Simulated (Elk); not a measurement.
**How RbBr absorbs and reflects light**

Wanted: where RbBr starts to absorb, how strongly, and its refractive index. The cell comes from an older database entry, whose edges can differ from later determinations, mostly by under a per cent.

Calculated with Elk 11.2.3 (patched build); DFT, PBE, all-electron APW+lo, Dirac cores, scalar-relativistic bands, independent-particle optical response without local fields.

The database entry behind the starting cell differs from later determinations by our own check (about 0.5 % short), so it need not match the best structure at ambient conditions.

## (1) The structure

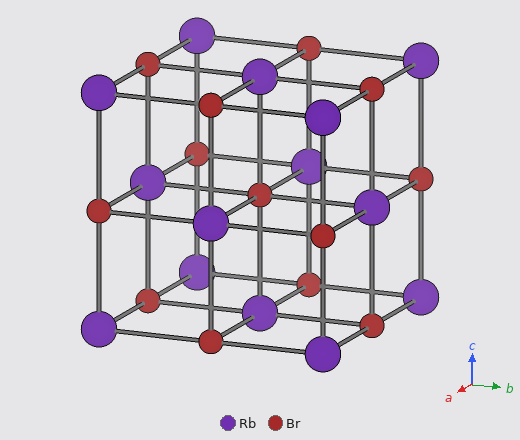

The starting structure, seen slightly off an axis (rubidium purple, bromine red). This picture shows the conventional cell, with its axes. Some periodic images of atoms are drawn too.

Structure file:

```cif
data_structure
_symmetry_space_group_name_H-M 'P 1'
_symmetry_Int_Tables_number 1
_cell_length_a 4.8465
_cell_length_b 4.8465
_cell_length_c 4.8465
_cell_angle_alpha 60.000
_cell_angle_beta 60.000
_cell_angle_gamma 60.000
_cell_volume 80.50
loop_
_atom_site_label
_atom_site_type_symbol
_atom_site_fract_x
_atom_site_fract_y
_atom_site_fract_z
_atom_site_occupancy
Rb1 Rb 0.00000 0.00000 0.00000 1
Br2 Br 0.50000 0.50000 0.50000 1
```

## (2) Ground state

The self-consistent density comes first; it also tells whether there is a gap, which decides the occupations and the need for a Drude term.

This step: DFT, PBE, all-electron APW+lo, Dirac cores, scalar-relativistic bands, ground state (Elk 11.2.3 (patched build)).

elk.in

```
tasks
  0
  120

xctype
  20

nempty
  14

lorbcnd
  .true.

rgkmax
  7.0

swidth
  0.0018375

maxscl
  100

epsengy
  1e-05

sppath
  './'

avec
  0.000000000000 6.476091429093 6.476091429093
  6.476091429093 0.000000000000 6.476091429093
  6.476091429093 6.476091429093 0.000000000000

atoms
  2
  'Rb.in'
  1
  0.000000000000 0.000000000000 0.000000000000   0.000 0.000 0.000
  'Br.in'
  1
  0.500000000000 0.500000000000 0.500000000000   0.000 0.000 0.000

ngridk
  9 9 9
```

Command:

```sh
$ OMP_NUM_THREADS=4 elk
```

Numbers of over 12 decimals in the logs are rounded to 6 here.

What it wrote:

```text
┌─────────────────────────┐
│ Elk code version 11.2.3 │
└─────────────────────────┘

All units are atomic (Hartree, Bohr, etc.)

┌─────────────────────────────────────────────────┐
│ Ground-state run starting from atomic densities │
└─────────────────────────────────────────────────┘

Lattice vectors :
   0.000000000       6.476091429       6.476091429
   6.476091429       0.000000000       6.476091429
   6.476091429       6.476091429       0.000000000

Reciprocal lattice vectors :
 -0.4851062849      0.4851062849      0.4851062849
  0.4851062849     -0.4851062849      0.4851062849
  0.4851062849      0.4851062849     -0.4851062849

Unit cell volume      :    543.2114431
Brillouin zone volume :   0.4566365760

Muffin-tin inner radius fraction :   0.1000000000E-01

Nuclei treated as point charges

Species : 1 (Rb)
 parameters loaded from : Rb.in
 name : rubidium
 nuclear charge    :   -37.00000000
 electronic charge :    37.00000000
 atomic mass :    155798.2686
 muffin-tin radius :    2.600000000
 number of radial points in muffin-tin :   1193
 inner part over the whole radius :   0.9947532429E-02
 number on inner part of muffin-tin    :    847
 approximate nuclear radius :   0.7999050501E-04
 number of mesh points to nuclear radius :    413
 atomic positions (lattice), magnetic fields (Cartesian) :
  1 :   0.00000000  0.00000000  0.00000000    0.00000000  0.00000000  0.00000000

Species : 2 (Br)
 parameters loaded from : Br.in
 name : bromine
 nuclear charge    :   -35.00000000
 electronic charge :    35.00000000
 atomic mass :    145656.0816
 muffin-tin radius :    2.400000000
 number of radial points in muffin-tin :    993
 inner part over the whole radius :   0.9934012010E-02
 number on inner part of muffin-tin    :    703
 approximate nuclear radius :   0.7858070945E-04
 number of mesh points to nuclear radius :    344
 atomic positions (lattice), magnetic fields (Cartesian) :
  1 :   0.50000000  0.50000000  0.50000000    0.00000000  0.00000000  0.00000000

Total number of atoms per unit cell :    2
Total muffin-tin volume :    131.5280124
 ratio of muffin-tin to unit cell volume :   0.2421304155

Spin treatment :
 spin-unpolarised

Number of Bravais lattice symmetries :   48
Number of crystal symmetries         :   48
Crystal has inversion symmetry
Real symmetric eigensolver will be used

k-point grid :      9     9     9
k-point offset :    0.000000000       0.000000000       0.000000000
k-point set is reduced with full crystal symmetry group
Total number of k-points :       35

Muffin-tin radius times maximum |G+k| :    7.000000000
 using average radius
Maximum |G+k| for APW functions       :    2.800000000
Maximum (1/2)|G+k|²                   :    3.920000000
Maximum |G| for potential and density :    12.00000000
Constant for pseudocharge density :    8
 order of it for each species :   15  15
 order of it for pair densities of each species (exact exchange by exxq0 0: 15) :   11   9
Radial integration step length :    1

G-vector grid sizes :     35    35    35
Number of G-vectors :    15905

Maximum angular momentum used for
 APW functions            :    8
 outer part of muffin-tin :    6
 inner part of muffin-tin :    2

Total nuclear charge    :   -72.00000000
Total core charge       :    46.00000000
Total valence charge    :    26.00000000
Total excess charge     :    0.000000000
Total electronic charge :    72.00000000

Effective Wigner radius, rₛ :    1.216697460

Number of empty states         :     28
Total number of valence states :     42
Total number of core states    :     46

Conduction state local-orbitals added automatically
Third-order local-orbitals added for an l without core states : F
Total number of local-orbitals :    121

Exchange-correlation functional :     20     0     0
 Perdew-Burke-Ernzerhof, Phys. Rev. Lett. 77, 3865 (1996)
 gradient requirement :    1
 generalised gradient approximation (GGA)

Smearing type :    3
 Fermi-Dirac
Smearing width :   0.1837500000E-02
Effective electronic temperature (K) :    580.2366081

Mixing type :    3
 Broyden mixing, J. Phys. A: Math. Gen. 17, L317 (1984)

Kohn-Sham potential initialised from atomic data

┌──────────────────────────────┐
│ Self-consistent loop started │
└──────────────────────────────┘

┌─────────────────┐
│ Loop number : 1 │
└─────────────────┘

Energies :
 Fermi                       :    -0.91239896646637E-01
 sum of occupied eigenvalues :     -3273.6191177742
 electron kinetic            :      5739.6966266157
 core electron kinetic       :      5464.9274418945
 Coulomb                     :     -11135.073661520
 Coulomb potential           :     -8753.8183650513
 nuclear-nuclear             :     -568.07182829457
 electron-nuclear            :     -12388.201701281
 Hartree                     :      1821.1998680551
 Madelung                    :     -6758.1644789946
 xc potential                :     -259.49737933864
 exchange                    :     -189.74393167398
 correlation                 :     -3.535317
 electron entropic           :    -0.44503955948186E-11
 total energy                :     -5588.6562839834

Density of states at Fermi energy :   0.5444433249E-07
 (states/Hartree/unit cell)

Estimated indirect band gap :   0.1754400923
 from k-point 1 to k-point 1
Estimated direct band gap   :   0.1754400923
 at k-point 1

Charges :
 core                        :    46.00000000
 valence                     :    26.00000000
 interstitial                :    3.032663144
 muffin-tins (core leakage)
  species : 1 (Rb)
   atom 1                    :    35.34044559     (  0.9284329176E-04)
  species : 2 (Br)
   atom 1                    :    33.62689127     (  0.2269852983E-04)
 total in muffin-tins        :    68.96733686
 total calculated charge     :    71.99989689
 total charge                :    72.00000000
 error                       :   0.1031052605E-03

┌─────────────────┐
│ Loop number : 2 │
└─────────────────┘

Energies :
 Fermi                       :    -0.90040000628345E-01
 sum of occupied eigenvalues :     -3273.5463704765
 electron kinetic            :      5739.0865491750
 core electron kinetic       :      5464.5361858494
 Coulomb                     :     -11135.054527221
 Coulomb potential           :     -8753.8203333356
 nuclear-nuclear             :     -568.07182829457
 electron-nuclear            :     -12388.160858251
 Hartree                     :      1821.1781593251
 Madelung                    :     -6758.1443605530
 xc potential                :     -258.81258631588
 exchange                    :     -189.74282624513
 correlation                 :     -3.535309
 electron entropic           :    -0.44491070988307E-11
 total energy                :     -5589.2461127939

Density of states at Fermi energy :   0.5444113819E-07
 (states/Hartree/unit cell)

Estimated indirect band gap :   0.1751478744
 from k-point 1 to k-point 1
Estimated direct band gap   :   0.1751478744
 at k-point 1

Charges :
 core                        :    46.00000000
 valence                     :    26.00000000
 interstitial                :    3.033734883
 muffin-tins (core leakage)
  species : 1 (Rb)
   atom 1                    :    35.34138525     (  0.9282237788E-04)
  species : 2 (Br)
   atom 1                    :    33.62487986     (  0.2270820500E-04)
 total in muffin-tins        :    68.96626512
 total calculated charge     :    71.99989691
 total charge                :    72.00000000
 error                       :   0.1030946057E-03

RMS change in Kohn-Sham potential (target) :   0.1643205396     (  0.1000000000E-05)
Absolute change in total energy (target)   :   0.5898288105     (  0.1000000000E-04)

[... 13 loops left out ...]

┌──────────────────┐
│ Loop number : 16 │
└──────────────────┘

Energies :
 Fermi                       :     0.26022580091189E-01
 sum of occupied eigenvalues :     -3266.1952135874
 electron kinetic            :      5738.9922685793
 core electron kinetic       :      5464.2192260904
 Coulomb                     :     -11134.017173418
 Coulomb potential           :     -8753.6138823584
 nuclear-nuclear             :     -568.07182829457
 electron-nuclear            :     -12386.225243142
 Hartree                     :      1820.2798980182
 Madelung                    :     -6757.2102322390
 xc potential                :     -251.57359980834
 exchange                    :     -189.69549507126
 correlation                 :     -3.535220
 electron entropic           :    -0.43893419632438E-11
 total energy                :     -5588.2556195418

Density of states at Fermi energy :   0.5443856736E-07
 (states/Hartree/unit cell)

Estimated indirect band gap :   0.1610197139
 from k-point 1 to k-point 1
Estimated direct band gap   :   0.1610197139
 at k-point 1

Charges :
 core                        :    46.00000000
 valence                     :    26.00000000
 interstitial                :    3.072015539
 muffin-tins (core leakage)
  species : 1 (Rb)
   atom 1                    :    35.40331501     (  0.9265765996E-04)
  species : 2 (Br)
   atom 1                    :    33.52466945     (  0.2297303265E-04)
 total in muffin-tins        :    68.92798446
 total calculated charge     :    71.99989627
 total charge                :    72.00000000
 error                       :   0.1037325491E-03

RMS change in Kohn-Sham potential (target) :   0.7296353460E-08 (  0.1000000000E-05)
Absolute change in total energy (target)   :   0.4094164069E-05 (  0.1000000000E-04)

Convergence targets achieved

┌──────────────────┐
│ Loop number : 17 │
└──────────────────┘

Energies :
 Fermi                       :     0.26022575845002E-01
 sum of occupied eigenvalues :     -3266.1952136704
 electron kinetic            :      5738.9922685810
 core electron kinetic       :      5464.2192262252
 Coulomb                     :     -11134.017173474
 Coulomb potential           :     -8753.6138824711
 nuclear-nuclear             :     -568.07182829457
 electron-nuclear            :     -12386.225243137
 Hartree                     :      1820.2798979576
 Madelung                    :     -6757.2102322382
 xc potential                :     -251.57359978032
 exchange                    :     -189.69549506959
 correlation                 :     -3.535220
 electron entropic           :    -0.43893419397980E-11
 total energy                :     -5588.2556195938

Density of states at Fermi energy :   0.5443856734E-07
 (states/Hartree/unit cell)

Estimated indirect band gap :   0.1610197145
 from k-point 1 to k-point 1
Estimated direct band gap   :   0.1610197145
 at k-point 1

Charges :
 core                        :    46.00000000
 valence                     :    26.00000000
 interstitial                :    3.072015539
 muffin-tins (core leakage)
  species : 1 (Rb)
   atom 1                    :    35.40331500     (  0.9265765969E-04)
  species : 2 (Br)
   atom 1                    :    33.52466946     (  0.2297303294E-04)
 total in muffin-tins        :    68.92798446
 total calculated charge     :    71.99989627
 total charge                :    72.00000000
 error                       :   0.1037325494E-03

┌──────────────────────────────┐
│ Self-consistent loop stopped │
└──────────────────────────────┘

Wrote STATE.OUT
```

Wall time 11 s (4 threads of Arm Neoverse V1, shared host); peak memory 0.11 GiB; 33 s of CPU time.

Numbers from this step:

- total energy: -5588 Ha
- Fermi energy: 0.7081 eV
- DOS at the Fermi level: 2.00e-9 states/eV/cell
- gap on the k-mesh: 4.382 eV
- direct gap on the mesh: 4.382 eV

There is a gap, 4.38 eV on this mesh (points off the mesh can give less), so no carriers' term is needed.

## (3) Independent particles

The spectrum is a sum over vertical transitions between filled and empty bands at the fixed density, so many empty bands are needed.

This step: DFT, PBE, all-electron APW+lo, Dirac cores, scalar-relativistic bands, independent-particle optical response without local fields (Elk 11.2.3 (patched build)).

elk.in: that of step 2 with these lines changed.

```diff
@@ -1,4 +1,6 @@
 tasks
-  0
-  120
+  121
+
+optcomp
+  1 1
 
@@ -17,9 +19,7 @@
 swidth
-  0.0018375
+  0.0055124
 
-maxscl
-  100
-
-epsengy
-  1e-05
+wplot
+  400 100 0
+  0.0 0.80849
```

Command:

```sh
$ OMP_NUM_THREADS=4 elk
```

What it wrote:

```text
┌─────────────────────────────────┐
│ Elk code version 11.2.3 started │
└─────────────────────────────────┘

Info(readinput): the functional depends on the density's gradient
 muffin-tin radial points multiplied by    2.00000
 (not where nrmtscf is given)

┌────────────────────┐
│ Current task : 121 │
└────────────────────┘

Info(dielectric):
 dielectric tensor written to EPSILON_ij.OUT
 optical conductivity written to SIGMA_ij.OUT
 for components
  i = 1, j = 1

┌──────────────────┐
│ Elk code stopped │
└──────────────────┘
```

Wall time 1.3 s (4 threads); peak memory 0.04 GiB; 5.5 s of CPU time.

Numbers from this step:

```
electronic dielectric constant ε∞, mean over x, y and z (by symmetry where fewer were run) : 2.772
main peak of Im epsilon, first axis                                                        : 7.199 eV
```

The Im ε, E ∥ x has structure finer than the step of the table below, so its rows give means over 1 eV, whole bins alone (the curve runs from 0 to 21.9 eV). Peaks (eV: height): 7.2: 4.06, 9.3: 3.99, 14.8: 2.13, 17.5: 1.95, 19.8: 1.58.

Values under the direct gap are tails of Lorentzian lines. The Im ε, E ∥ x by photon energy; means over each step:

```csv
photon energy (eV),"Im ε, E ∥ x"
1,0.00783
2,0.0180
3,0.0361
4,0.115
5,0.663
6,1.71
7,3.25
8,2.17
9,3.37
10,2.59
11,1.07
12,0.899
13,0.766
14,1.20
15,1.88
16,1.32
17,1.39
18,1.74
19,1.00
20,1.18
21,0.698
```

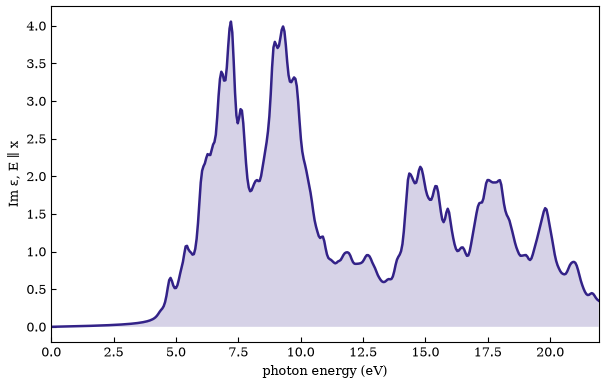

Im ε, E ∥ x against photon energy.

Table of Re ε, E ∥ x by photon energy:

```csv
photon energy (eV),"Re ε, E ∥ x"
0,2.77
2,2.88
4,3.41
6,4.60
8,1.95
10,-0.350
12,0.781
14,1.98
16,0.399
18,0.172
20,-0.236
```

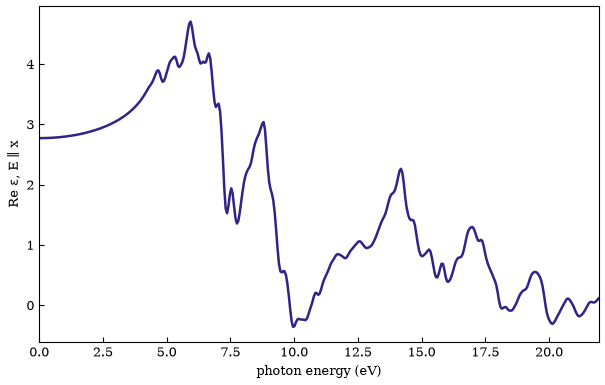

Re ε, E ∥ x, plotted against photon energy.

The loss function −Im 1/ε at q → 0, E ∥ x has structure finer than the step of the table below, so its rows give means over 2 eV, whole bins alone (the curve runs from 0 to 21.9 eV). Peaks (eV: height): 11.1: 0.969, 16.2: 0.766, 18.8: 1.04.

Values under the direct gap are tails of Lorentzian lines. Table of loss function −Im 1/ε at q → 0, E ∥ x by energy loss; means over each step:

```csv
energy loss (eV),"loss function −Im 1/ε at q → 0, E ∥ x"
2,0.00221
4,0.0144
6,0.0834
8,0.219
10,0.458
12,0.626
14,0.295
16,0.552
18,0.628
20,0.969
```

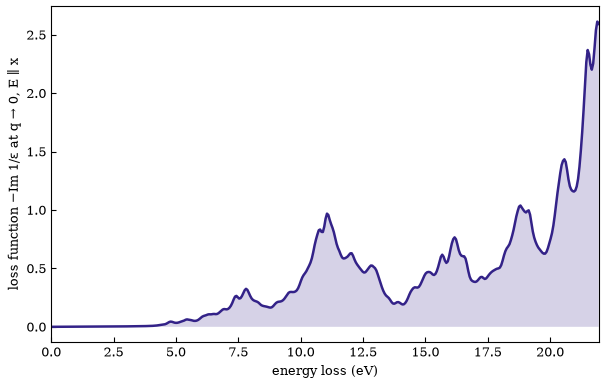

Loss function −Im 1/ε at q → 0, E ∥ x, plotted against energy loss.

The reflectivity at normal incidence, E ∥ x has structure finer than the step of the table below, so its rows give means over 2 eV, whole bins alone (the curve runs from 0 to 21.9 eV). Peaks (eV: height): 7.2: 20.4, 10.0: 26.3, 15.5: 13.3, 18.1: 19.5, 20.2: 25.3, 21.3: 26.4.

Table of reflectivity at normal incidence, E ∥ x by photon energy; means over each step:

```csv
photon energy (eV),"reflectivity at normal incidence, E ∥ x (%)"
2,6.74
4,9.05
6,14.3
8,14.3
10,21.1
12,5.21
14,6.47
16,9.02
18,14.6
20,16.0
```

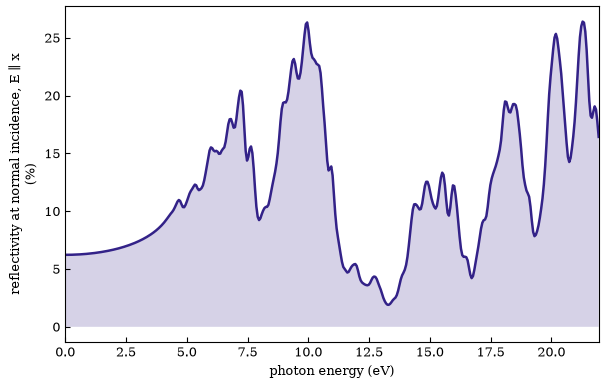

Reflectivity at normal incidence, E ∥ x against photon energy.

Table of refractive index n and extinction k by photon energy:

```csv
photon energy (eV),n,k
0,1.67,0
2,1.70,0.00523
4,1.85,0.0245
6,2.19,0.441
8,1.52,0.595
10,1.05,1.21
12,1.00,0.469
14,1.45,0.340
16,0.966,0.731
18,1.03,0.941
20,0.739,0.885
```

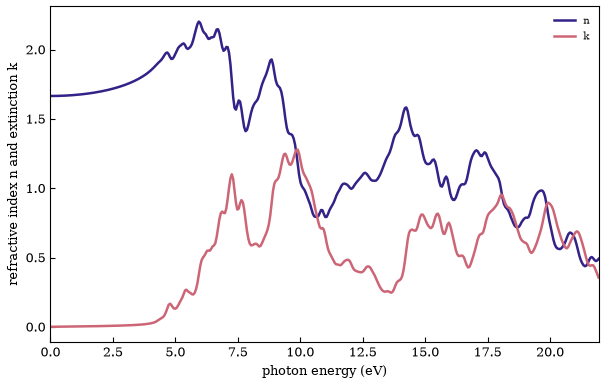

Refractive index n and extinction k against photon energy.

Optical constants at common wavelengths, from n + ik = √ε:

```csv
wavelength (nm),n,k,R (%),1/α
1550,1.67,0.002,6.3,67 µm
1064,1.68,0.003,6.4,31 µm
800,1.68,0.004,6.5,17 µm
633,1.70,0.005,6.7,9.9 µm
532,1.71,0.006,6.9,6.5 µm
450,1.73,0.009,7.2,4.2 µm
365,1.78,0.013,7.8,2.2 µm
```

Below the direct gap, k and the depth come from the tails of the Lorentzian lines, not from transitions.

## (4) Results

- electronic dielectric constant ε∞, mean over x, y and z (by symmetry where fewer were run) (independent particles): 2.77
- main peak of Im epsilon, first axis: 7.20 eV

What this shows: At this level (PBE, independent particles) RbBr has ε∞ = 2.77 and n = 1.67 at 1550 nm, and Im ε peaks at 7.2 eV. On the mesh the gap is 4.38 eV and the least direct gap 4.38 eV. Distinct maxima of Im ε, read by a parabola through the highest points, lie at 7.20 eV (4.1), 7.61 eV (2.9), 9.29 eV (4.0) and 14.80 eV (2.1). Excitons and phonon-assisted transitions are missing, and so are local fields; PBE gaps are as a rule too small, which pulls the onset down and ε∞ up. The sum runs over mesh points, so small or evenly spaced maxima can still be ripples of the mesh.

[Machine, clock and banner lines and Python warnings are left out of the logs.]

[Logs are printed without paths, hosts, clocks, repeated set-up lines and the standing remarks that a program may print on its own settings, such as how far it seeks lower states.]

[Hosts, paths, dates, database ids (printed as entryN), source tags and the programs' standing remarks are cut or masked in the printed files.]
